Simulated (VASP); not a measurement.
# Ge2Sb2Te5: formation energy of a vacancy on the Ge site, part 4 of 5

Aim: the formation energy and local structure of a vacancy on the Ge site in Ge2Sb2Te5. The start is a computed cell from the Materials Project.

VASP 6.6.1, plane waves and PAW; the level of theory is named at each step.

So far. Step 4 (Reference Ge): The run ended after 3 ionic steps, 0.005 eV below its first step, once forces and stress met EDIFFG = -0.02. Step 4 (Reference Ge): Energy at zero smearing: -9.78392 eV.

## (5) Relaxing the defect

This step: PBEsol; plane waves and PAW (Te, Sb, Ge) (VASP 6.6.1).

System of this step: Ge7Sb8Te20. The cell holds 35 atoms: 20 Te, 8 Sb and 7 Ge. Cell: a = 8.489 Å, b = 8.489 Å, c = 16.620 Å, α = 90.0°, β = 90.0°, γ = 120.0°. It derives from Ge2Sb2Te5. Nearest the centre at fractional (0.333, 0.167, 0.102): Te9 at 2.94 Å, Te10 at 2.94 Å, Te11 at 2.94 Å, Te17 at 2.98 Å, Te19 at 2.98 Å, Te20 at 2.98 Å, Ge32 at 4.18 Å, Ge33 at 4.18 Å.

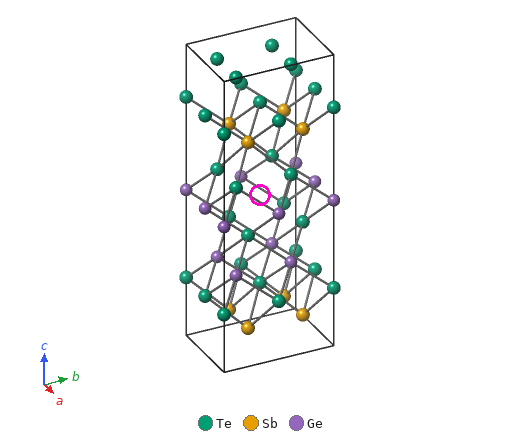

The cell of this step (tellurium teal, antimony orange, germanium purple). A ring marks the centre wherever it is empty. Bonds to atoms that aren't drawn are left out. Some periodic images of atoms are drawn too.

The host is treated as a metal, since its gap is under 0.3 eV or closed. The run keeps 6 symmetry operations, which cuts the number of k-points but bars distortions that break them. The atoms relax at the host's fixed cell.

Contents of INCAR:

```
SYSTEM = Ge7Sb8Te20
PREC = Normal
ENCUT = 300
EDIFF = 1E-05
NELM = 120
ISMEAR = 1
SIGMA = 0.2
LREAL = Auto
ALGO = Fast
GGA = PS
NBANDS = 120
LORBIT = 11
LWAVE = False
LCHARG = .TRUE.
KPAR = 4
LASPH = .TRUE.
IBRION = 2
NSW = 50
ISIF = 2
EDIFFG = -0.03
POTIM = 0.4
MAXMIX = 40
ISYM = 2
```

Contents of POSCAR:

```
Ge7Sb8Te20
1.0
    8.4886855642      0.0000000000      0.0000000000
   -4.2443427822      7.3514173434      0.0000000000
    0.0000000000      0.0000000000     16.6203038491
Te Sb Ge
20 8 7
Direct
    0.3333333300      0.1666666700      0.4210052400
    0.3333333300      0.6666666700      0.4210052400
    0.8333333300      0.1666666700      0.4210052400
    0.8333333300      0.6666666700      0.4210052400
    0.1666666700      0.3333333300      0.5789947600
    0.1666666700      0.8333333300      0.5789947600
    0.6666666700      0.3333333300      0.5789947600
    0.6666666700      0.8333333300      0.5789947600
    0.1666666700      0.3333333300      0.1996236600
    0.1666666700      0.8333333300      0.1996236600
    0.6666666700      0.3333333300      0.1996236600
    0.6666666700      0.8333333300      0.1996236600
    0.3333333300      0.1666666700      0.8003763400
    0.3333333300      0.6666666700      0.8003763400
    0.8333333300      0.1666666700      0.8003763400
    0.8333333300      0.6666666700      0.8003763400
    0.0000000000      0.0000000000      0.0000000000
    0.0000000000      0.5000000000      0.0000000000
    0.5000000000      0.0000000000      0.0000000000
    0.5000000000      0.5000000000      0.0000000000
    0.0000000000      0.0000000000      0.3192951100
    0.0000000000      0.5000000000      0.3192951100
    0.5000000000      0.0000000000      0.3192951100
    0.5000000000      0.5000000000      0.3192951100
    0.0000000000      0.0000000000      0.6807048900
    0.0000000000      0.5000000000      0.6807048900
    0.5000000000      0.0000000000      0.6807048900
    0.5000000000      0.5000000000      0.6807048900
    0.3333333300      0.6666666700      0.1017084400
    0.8333333300      0.1666666700      0.1017084400
    0.8333333300      0.6666666700      0.1017084400
    0.1666666700      0.3333333300      0.8982915600
    0.1666666700      0.8333333300      0.8982915600
    0.6666666700      0.3333333300      0.8982915600
    0.6666666700      0.8333333300      0.8982915600
```

Contents of KPOINTS:

```
Automatic mesh
0
Gamma
3 3 2
0 0 0
```

The projector-augmented-wave data sets are Te, Sb and Ge (PBE family, release 64).

Launch:

```sh
> mpirun -np 4 vasp_std
```

What it wrote:

```text
[banner, memory and clock lines left out]
running    4 mpi-ranks, on    1 nodes
 distrk:  each k-point on    1 cores,    4 groups
 distr:  one band on    1 cores,    1 groups

 POSCAR found type information on POSCAR TeSbGe
 POSCAR found :  3 types and      35 ions
 [... a notice as in an earlier step ...]

 LDA part: xc-table for (Slater+PW92), standard interpolation
 POSCAR, INCAR and KPOINTS ok, starting setup
 FFT: planning ... GRIDC
 FFT: planning ... GRID_SOFT
 FFT: planning ... GRID
 WAVECAR not read
 entering main loop
       N       E                     dE             d eps       ncg     rms          rms(c)
DAV:   1     0.681812589463E+03    0.68181E+03   -0.48476E+04  1440   0.812E+02
DAV:   2    -0.725001259902E+02   -0.75431E+03   -0.72329E+03  1728   0.162E+02
DAV:   3    -0.143368221529E+03   -0.70868E+02   -0.68917E+02  1728   0.506E+01
DAV:   4    -0.145752380797E+03   -0.23842E+01   -0.23581E+01  1848   0.984E+00
DAV:   5    -0.145818723986E+03   -0.66343E-01   -0.66161E-01  1824   0.159E+00    0.240E+01
RMM:   6    -0.145053398757E+03    0.76533E+00   -0.26048E+00  1460   0.188E+00    0.153E+01
RMM:   7    -0.145806263288E+03   -0.75286E+00   -0.23285E+00  1456   0.183E+00    0.676E+00
RMM:   8    -0.144735342379E+03    0.10709E+01   -0.79913E-01  1452   0.123E+00    0.629E-01
RMM:   9    -0.144738253598E+03   -0.29112E-02   -0.15128E-01  1526   0.551E-01    0.471E-01
RMM:  10    -0.144737088719E+03    0.11649E-02   -0.19939E-02  1570   0.232E-01    0.342E-01
RMM:  11    -0.144737006062E+03    0.82657E-04   -0.45035E-03  1463   0.122E-01    0.111E-01
RMM:  12    -0.144736946847E+03    0.59215E-04   -0.19020E-03  1595   0.668E-02    0.799E-02
RMM:  13    -0.144736905488E+03    0.41359E-04   -0.28865E-04  1538   0.327E-02    0.222E-02
RMM:  14    -0.144736906274E+03   -0.78570E-06   -0.68072E-05  1255   0.137E-02
   1 F= -.14473691E+03 E0= -.14474476E+03  d E =-.144737E+03
 curvature:   0.00 expect dE= 0.000E+00 dE for cont linesearch  0.000E+00
 trial: gam= 0.00000 g(F)=  0.985E-01 g(S)=  0.000E+00 ort = 0.000E+00 (trialstep = 0.100E+01)
 search vector abs. value=  0.985E-01
 bond charge predicted
       N       E                     dE             d eps       ncg     rms          rms(c)
DAV:   1    -0.144819027909E+03   -0.82122E-01   -0.11388E+00  1624   0.227E+00    0.624E-01
RMM:   2    -0.144822620489E+03   -0.35926E-02   -0.79250E-02  1441   0.569E-01    0.613E-01
RMM:   3    -0.144821744215E+03    0.87627E-03   -0.13395E-02  1483   0.234E-01    0.205E-01
RMM:   4    -0.144821938792E+03   -0.19458E-03   -0.24797E-03  1553   0.101E-01    0.165E-01
RMM:   5    -0.144821923495E+03    0.15297E-04   -0.47485E-04  1467   0.492E-02    0.316E-02
RMM:   6    -0.144821936437E+03   -0.12941E-04   -0.15565E-04  1548   0.248E-02    0.129E-02
RMM:   7    -0.144821937146E+03   -0.70941E-06   -0.22879E-05   945   0.104E-02
   2 F= -.14482194E+03 E0= -.14482984E+03  d E =-.850309E-01
[... from here on, the cycles between the ionic steps are left out ...]
   3 F= -.14490239E+03 E0= -.14490993E+03  d E =-.165485E+00
   4 F= -.14490455E+03 E0= -.14491193E+03  d E =-.167645E+00
   5 F= -.14492917E+03 E0= -.14493664E+03  d E =-.246211E-01
   6 F= -.14495535E+03 E0= -.14496289E+03  d E =-.507946E-01
   7 F= -.14495719E+03 E0= -.14496474E+03  d E =-.526365E-01
   8 F= -.14497172E+03 E0= -.14497950E+03  d E =-.145345E-01
   9 F= -.14497596E+03 E0= -.14498388E+03  d E =-.187720E-01
  10 F= -.14497614E+03 E0= -.14498408E+03  d E =-.189484E-01
  11 F= -.14498340E+03 E0= -.14499134E+03  d E =-.726576E-02
  12 F= -.14498469E+03 E0= -.14499261E+03  d E =-.855344E-02
  13 F= -.14499036E+03 E0= -.14499831E+03  d E =-.567031E-02
  14 F= -.14499264E+03 E0= -.14500057E+03  d E =-.795406E-02
  15 F= -.14499527E+03 E0= -.14500312E+03  d E =-.262538E-02
  16 F= -.14499539E+03 E0= -.14500322E+03  d E =-.274766E-02
  17 F= -.14499646E+03 E0= -.14500419E+03  d E =-.106901E-02
  18 F= -.14499646E+03 E0= -.14500418E+03  d E =-.106947E-02
 curvature:  -2.00 expect dE=-0.489E-03 dE for cont linesearch -0.129E-09
 trial: gam= 0.36346 g(F)=  0.244E-03 g(S)=  0.000E+00 ort = 0.233E-06 (trialstep = 0.301E+01)
 search vector abs. value=  0.356E-03
 bond charge predicted
       N       E                     dE             d eps       ncg     rms          rms(c)
DAV:   1    -0.144996688836E+03   -0.22812E-03   -0.45782E-02  1464   0.437E-01    0.969E-02
RMM:   2    -0.144996932046E+03   -0.24321E-03   -0.27361E-03  1440   0.105E-01    0.578E-02
RMM:   3    -0.144996962756E+03   -0.30710E-04   -0.37438E-04  1485   0.413E-02    0.484E-02
RMM:   4    -0.144996961637E+03    0.11190E-05   -0.73479E-05  1294   0.180E-02
  19 F= -.14499696E+03 E0= -.14500468E+03  d E =-.501158E-03
 trial-energy change:   -0.000501  1 .order   -0.000483   -0.000736   -0.000229
 step:   4.3693(harm=  4.3693)  dis= 0.00414  next Energy=  -144.996995 (dE=-0.534E-03)
 reached required accuracy - stopping structural energy minimisation
```

The job ended after 5.5 min (4 MPI ranks of Intel Xeon 6975P-C (Granite Rapids), shared host; peak memory 1.9 GiB; 22 min of CPU time).

OUTCAR, selected parts (step 5):

```text
   k-points           NKPTS =      6   k-points in BZ     NKDIM =      6   number of bands    NBANDS=    120

   NELECT =     188.0000    total number of electrons

 E-fermi :   5.9342

 k-point     1 :       0.0000    0.0000    0.0000
  band No.  band energies     occupation
    ...
     90       5.2118      2.00000
     91       5.4995      2.00877
     92       5.6282      2.05257
     93       5.6282      2.05257
     94       5.7350      2.04944
     95       6.2106     -0.06484
     96       6.5953     -0.00003
     97       6.5953     -0.00003
     98       6.6123     -0.00002
     99       6.8185     -0.00000
    ...

  Total       -5.9853428     -5.9853428     -1.9642114      0.0000000      0.0000000      0.0000000
  in kB       -9.2458987     -9.2458987     -3.0342287      0.0000000      0.0000000      0.0000000
  external PRESSURE =      -7.1753420 kB  Pullay stress =       0.0000000 kB

 POSITION                                       TOTAL-FORCE (eV/Angst)
 -----------------------------------------------------------------------------------
      2.12217      1.22524      7.04239         0.000000     -0.000000      0.010850
     -0.02335      4.88746      6.98717         0.003402      0.001964     -0.003304
      6.36651      1.25220      6.98717         0.000000     -0.003928     -0.003304
      4.26769      4.88746      6.98717        -0.003402      0.001964     -0.003304
     -0.01467      2.45894      9.58925        -0.003015      0.001741      0.009029
     -2.12217      6.10925      9.58925         0.000000     -0.003482      0.009029
      4.25901      2.45894      9.58925         0.003015      0.001741      0.009029
      2.12217      6.12618      9.56890         0.000000     -0.000000     -0.008246
      0.01755      2.44034      3.27925         0.002067     -0.001193     -0.002775
     -2.12217      6.14644      3.27925        -0.000000      0.002387     -0.002775
      4.22679      2.44034      3.27925        -0.002067     -0.001193     -0.002775
      2.12217      6.12618      3.31607         0.000000     -0.000000      0.008402
      2.12217      1.22524     13.29024         0.000000     -0.000000     -0.018715
     -0.00325      4.89907     13.27555         0.001461      0.000843      0.001988
      6.36651      1.22898     13.27555         0.000000     -0.001686      0.001988
      4.24759      4.89907     13.27555        -0.001461      0.000843      0.001988
      4.23125      7.34386      0.02364         0.013226      0.007636      0.010895
     -2.12217      3.67571     16.59829         0.000000     -0.000000     -0.015107
      0.01309      7.34386      0.02364        -0.013226      0.007636      0.010895
      2.12217      3.69082      0.02364         0.000000     -0.015272      0.010895
      4.23956      7.34866      5.33655        -0.004788     -0.002764      0.000320
     -2.12217      3.67571      5.06193         0.000000     -0.000000      0.019874
      0.00478      7.34866      5.33655         0.004788     -0.002764      0.000320
      2.12217      3.68123      5.33655        -0.000000      0.005528      0.000320
[...]
-----------------------------------------------------------------------------------
    total drift:                                0.000305     -0.000174     -0.266425

  FREE ENERGIE OF THE ION-ELECTRON SYSTEM (eV)
  ---------------------------------------------------
  free  energy   TOTEN  =      -144.9969616370 eV

  energy  without entropy=     -145.0201161680  energy(sigma->0) =     -145.00467981

[... 6 parts as in an earlier step ...]

[... 11 further parts left out ...]
```

The run keeps the 6 symmetry operations of its start, so it cannot find a distortion of lower symmetry.

Relaxation path:

| step | energy less that of the first step (eV) | largest force (eV/Å) |
| --- | --- | --- |
| 1 | 0.0000 | 0.9177 |
| 2 | -0.0850 | 0.6872 |
| 3 | -0.1655 | 0.3406 |
| 4 | -0.1676 | 0.2739 |
| 5 | -0.1923 | 0.2209 |
| 6 | -0.2184 | 0.2078 |
| 7 | -0.2203 | 0.1952 |
| 8 | -0.2348 | 0.1133 |
| 9 | -0.2391 | 0.0987 |
| 10 | -0.2392 | 0.1074 |
| 11 | -0.2465 | 0.0724 |
| 12 | -0.2478 | 0.0831 |
| 13 | -0.2535 | 0.0792 |
| 14 | -0.2557 | 0.1000 |
| 15 | -0.2584 | 0.0527 |
| 16 | -0.2585 | 0.0481 |
| 17 | -0.2596 | 0.0380 |
| 18 | -0.2596 | 0.0373 |
| 19 | -0.2601 | 0.0199 |

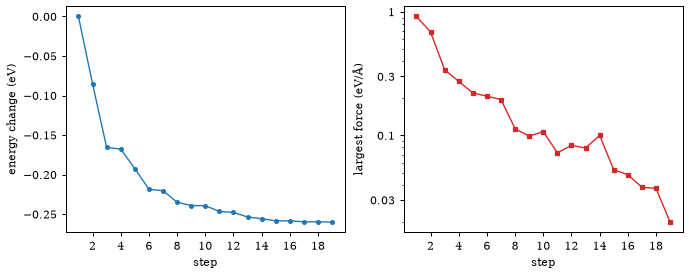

Energy and largest force along the relaxation.

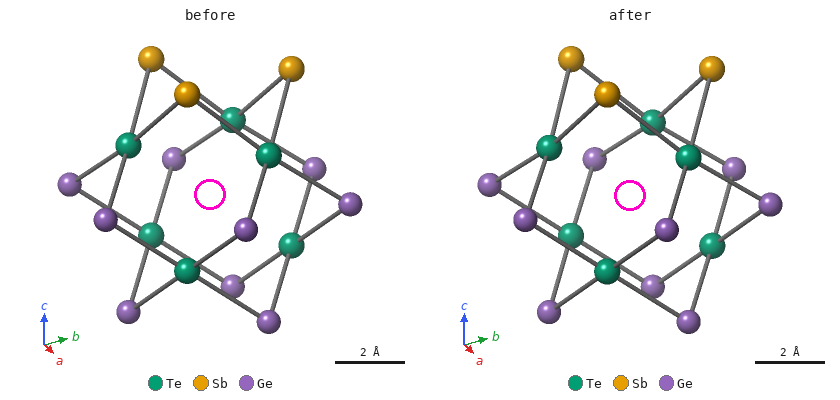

Before and after: the atoms that start within 5 Å of the centre. Sb22, which moves most, is ringed if it is among them. A ring with no atom in it marks the empty centre.

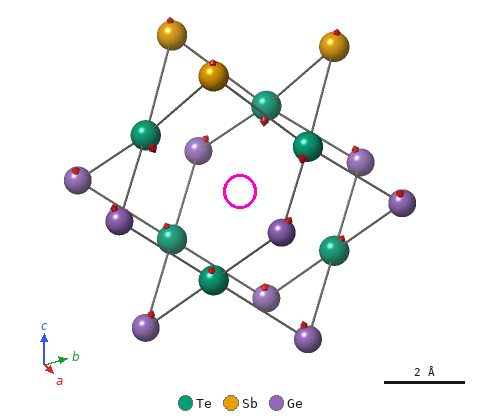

Displacements in the relaxation near the centre, exaggerated; the longest in the cell stands for 0.24 Å. A ring marks the centre wherever it is empty.

The atoms that moved most (Å):

| atom | dx | dy | dz | length |
| --- | --- | --- | --- | --- |
| Sb22 | 0.000 | 0.000 | -0.245 | 0.245 |
| Ge35 | 0.000 | 0.000 | 0.240 | 0.240 |
| Sb26 | 0.000 | 0.000 | 0.105 | 0.105 |
| Te8 | 0.000 | 0.000 | -0.054 | 0.054 |
| Te1 | 0.000 | 0.000 | 0.045 | 0.045 |
| Te10 | 0.000 | 0.020 | -0.039 | 0.044 |
| Te11 | -0.018 | -0.010 | -0.039 | 0.044 |
| Te9 | 0.018 | -0.010 | -0.039 | 0.044 |

The relaxed structure:

```cif
data_structure
_symmetry_space_group_name_H-M 'P 1'
_symmetry_Int_Tables_number 1
_cell_length_a 8.4887
_cell_length_b 8.4887
_cell_length_c 16.6203
_cell_angle_alpha 90.000
_cell_angle_beta 90.000
_cell_angle_gamma 120.000
_cell_volume 1037.17
loop_
_atom_site_label
_atom_site_type_symbol
_atom_site_fract_x
_atom_site_fract_y
_atom_site_fract_z
_atom_site_occupancy
Te1 Te 0.33333 0.16667 0.42372 1
Te2 Te 0.32967 0.66483 0.42040 1
Te3 Te 0.83517 0.17033 0.42040 1
Te4 Te 0.83517 0.66483 0.42040 1
Te5 Te 0.16551 0.33449 0.57696 1
Te6 Te 0.16551 0.83103 0.57696 1
Te7 Te 0.66897 0.33449 0.57696 1
Te8 Te 0.66667 0.83333 0.57574 1
Te9 Te 0.16804 0.33196 0.19730 1
Te10 Te 0.16804 0.83609 0.19730 1
Te11 Te 0.66391 0.33196 0.19730 1
Te12 Te 0.66667 0.83333 0.19952 1
Te13 Te 0.33333 0.16667 0.79964 1
Te14 Te 0.33282 0.66641 0.79875 1
Te15 Te 0.83359 0.16718 0.79875 1
Te16 Te 0.83359 0.66641 0.79875 1
Te17 Te 0.99794 0.99897 0.00142 1
Te18 Te 0.00000 0.50000 0.99868 1
Te19 Te 0.50103 0.99897 0.00142 1
Te20 Te 0.50103 0.50206 0.00142 1
Sb21 Sb 0.99925 0.99962 0.32109 1
Sb22 Sb 0.00000 0.50000 0.30456 1
Sb23 Sb 0.50038 0.99962 0.32109 1
Sb24 Sb 0.50038 0.50075 0.32109 1
Sb25 Sb 0.99968 0.99984 0.67923 1
Sb26 Sb 0.00000 0.50000 0.68700 1
Sb27 Sb 0.50016 0.99984 0.67923 1
Sb28 Sb 0.50016 0.50032 0.67923 1
Ge29 Ge 0.33089 0.66545 0.10343 1
Ge30 Ge 0.83455 0.16911 0.10343 1
Ge31 Ge 0.83455 0.66545 0.10343 1
Ge32 Ge 0.16765 0.33235 0.90031 1
Ge33 Ge 0.16765 0.83529 0.90031 1
Ge34 Ge 0.66471 0.33235 0.90031 1
Ge35 Ge 0.66667 0.83333 0.91276 1
```

Numbers from this step:

```yaml
electronic_steps: 123
electrons: 188
free_energy_toten: -144.9970 eV
energy_at_zero_smearing: -145.0047 eV
fermi_energy: 5.934 eV
```

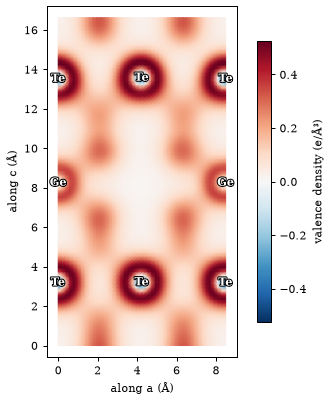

Valence density in the ac plane at fractional y = 0.167, through the centre, with atoms of Te and Ge within 0.45 Å of it. It is the smooth field of the valence electrons, not physical close to the nuclei.

The run ended after 19 ionic steps, 0.260 eV below its first step, once the forces on the free atoms met EDIFFG = -0.03.

The 6 first neighbours (Te) lie 2.96 Å from the site on average (2.94 to 2.98) in the perfect crystal and 2.94 Å on average after the relaxation (-0.7 %).

## (6) Putting the energies together

This step: point defect, PBEsol; plane waves and PAW (VASP 6.6.1).

Derived from the runs above.

Numbers from this step:

| Property | Result |
| --- | --- |
| formation energy of the neutral defect | 0.3689 eV |

Formation energy:

| formation energy (eV) | largest move (Å) |
| --- | --- |
| 0.3689 | 0.2448 |

E_f is E(defect cell) less E(perfect cell), corrected for the atoms exchanged with their references.

References, in eV an atom: Ge -4.892 (crystal Fd-3m). They were run at the supercell's cutoff and functional, without U, and count each element from its own phase.

(Part 4 of 5 ends here.)

[Lines on the potential files, build, host, timing and source positions are cut from VASP's logs without a mark.]

[Logs are printed without paths, hosts, clocks, repeated set-up lines and the standing remarks that a program may print on its own settings, such as how far it seeks lower states.]

[Hosts, paths, dates, database ids (printed as entryN), source tags and the programs' standing remarks are cut or masked in the printed files.]

[Runs that stopped without an error message from VASP are left out.]

[In band tables of VASP the shares of atoms and orbitals are scaled to a sum of 1 inside the atoms' spheres.]
